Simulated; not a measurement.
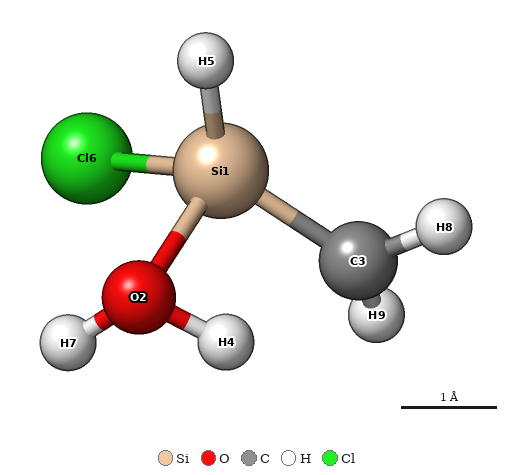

Fig. 1: The structure (ball-and-stick view, seen at a tilt; atoms are numbered from 1 in the order of the input).

## Single-point calculation, with input and output: CH₅ClOSi

System: CH₅ClOSi.
Method: RKS PBE0-D4/def2-TZVPP.

The geometry is a transition state. The reaction was set up to form O2–H4 and to break Si1–O2 and C3–H4 (atoms counted from 1 in the order of the input); sticks are drawn by distance alone. The geometry comes from this level: PBE0-D4/def2-TZVP.

## Output
```
Functional definition: PBE0
  name "PBE0"
  cite "Adamo & Barone, J. Chem. Phys. 110, 6158 (1999) doi:10.1063/1.478522"
  cite "Perdew, Burke & Ernzerhof, Phys. Rev. Lett. 77, 3865 (1996) doi:10.1103/PhysRevLett.77.3865"
  parent pbe
  parameter a = 0.25
  parameter kappa = 0.804
  parameter beta = 0.06672455060314922
  exchange = (1 - a)*pbe_x(kappa = kappa, mu = beta*pi^2/3) + a*exact_x
  correlation = pbe_c(beta = beta)
1242 factors; their error is unknown
mean field evaluation 1: about -23547.0846 eV, gradient 6.8e1 eV
mean field evaluation 2: about -23532.1712 eV, gradient 9.3e1 eV
mean field evaluation 4: about -23556.7791 eV, gradient 6.3e0 eV
mean field evaluation 8: about -23556.9003 eV, gradient 3.0e-1 eV
mean field evaluation 16: about -23556.9004 eV, gradient 8.2e-5 eV
mean field -23556.90043943 eV, -865.7001237084 hartree, gradient 8.2e-5 eV, S^2 0.000000; 0 other end points of the search recorded, 0 dependent functions left out
reference -23556.90046891 eV, -865.7001247917 hartree; 25, 25 occupied and 191, 191 virtual orbitals, 1242 factors
Total energy: -23557.06227289 eV, -865.7060709783 hartree
```

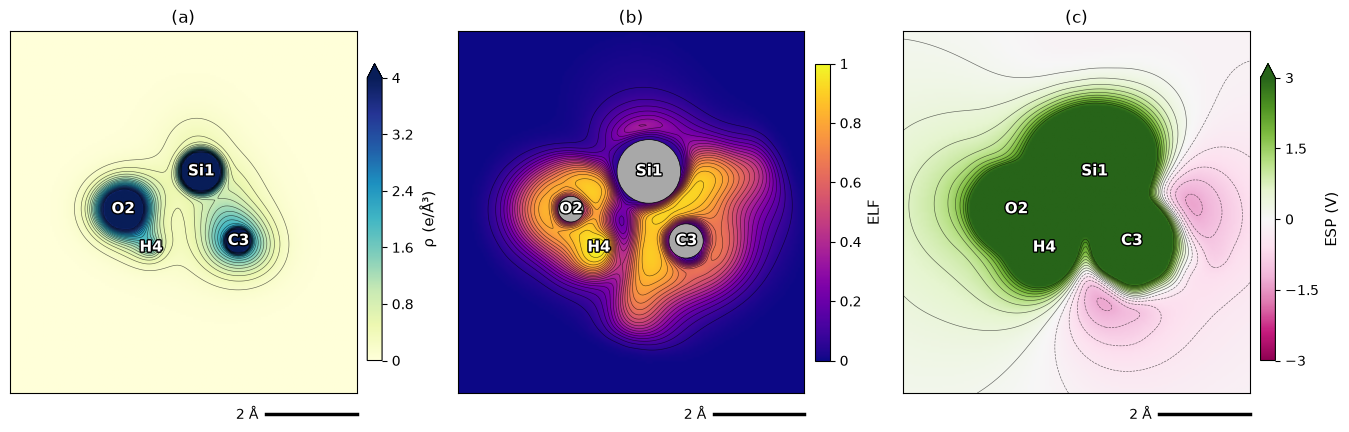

Fig. 2: (a) electron density; (b) ELF; (c) molecular electrostatic potential on the plane of atoms O2, Si1 and C3. Grey discs, where drawn, cover atomic cores. Atoms in the plane: Si, O, C and H. Si–O (1.91 Å): ρ at the midpoint is about 0.66 e/Å³; the ELF peaks at about 0.90 between the atoms (a polar covalent bond).

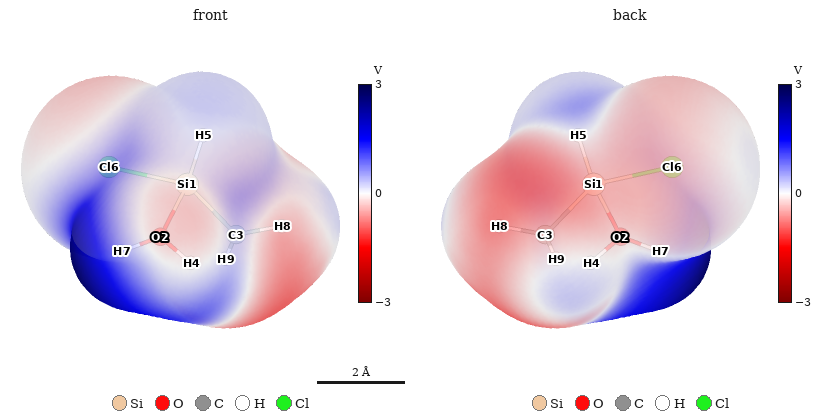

Fig. 3: The molecular electrostatic potential painted on the density surface at 0.001 e/bohr³, seen at a tilt and from behind; the colour scale runs from red (negative) to blue (positive).

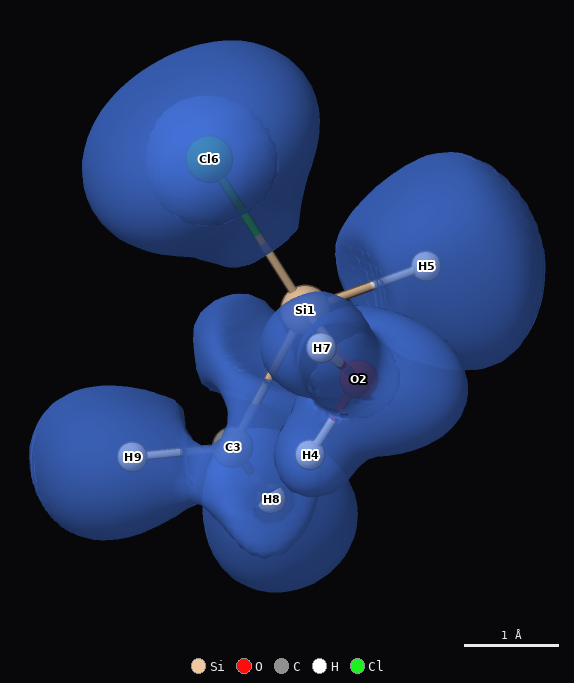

Fig. 4: Isosurface of the ELF at 0.75 (blue), seen at an oblique angle. Core shells and regions of very low density are left out.

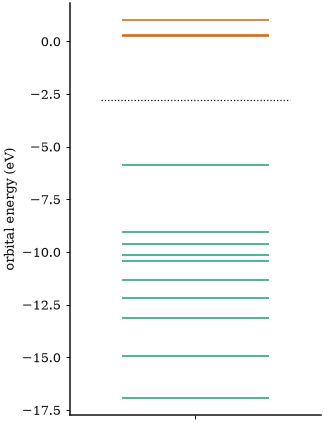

Fig. 5: Orbital energies near the frontier; the dotted line parts filled from empty levels, and levels within 0.02 eV of each other stand side by side. Highest filled −5.85 eV, lowest empty 0.25 eV, 6.10 eV apart.

This output came from the following input.

## Input
```yaml
crystal:
  periodic: [false, false, false]
  atoms:
    - {symbol: Si, position_ang: [-0.133639, 0.547633, 0.529662]}
    - {symbol: O, position_ang: [1.341949, -0.625592, 0.246676]}
    - {symbol: C, position_ang: [-0.772415, 0.241788, -1.055759]}
    - {symbol: H, position_ang: [0.840427, -0.735138, -0.664206]}
    - {symbol: H, position_ang: [0.600308, 1.766621, 0.918486]}
    - {symbol: Cl, position_ang: [-0.883236, -0.345126, 2.232247]}
    - {symbol: H, position_ang: [1.370645, -1.449374, 0.754575]}
    - {symbol: H, position_ang: [-0.767126, 1.053103, -1.778367]}
    - {symbol: H, position_ang: [-1.597013, -0.453915, -1.183413]}
basis:
  gaussian: {orbitals: def2-TZVPP}
hamiltonian: {xc: pbe0, dispersion: d4}
output: {orbitals: {seedname: orbitals}}
```

Command:
```bash
dft run in.yaml --threads 4 --pin off --events-out ev --progress --plain --max-ram 9574MiB
```

## Results in brief

| quantity | value |
| --- | --- |
| outcome | converged |
| total energy | −23557.0623 eV |
| mean-field energy | −23556.9005 eV |
| dispersion energy | −0.1618 eV |
| SCF solution under orbital rotations | stable |
| HOMO | −5.85 eV |
| LUMO | 0.25 eV |
| hardware | 4 threads of Arm Neoverse V2, 23 GiB of memory available, shared host |
| wall time | 2.3 s (CPU time 8.2 s) |
| peak memory | 0.48 GiB |
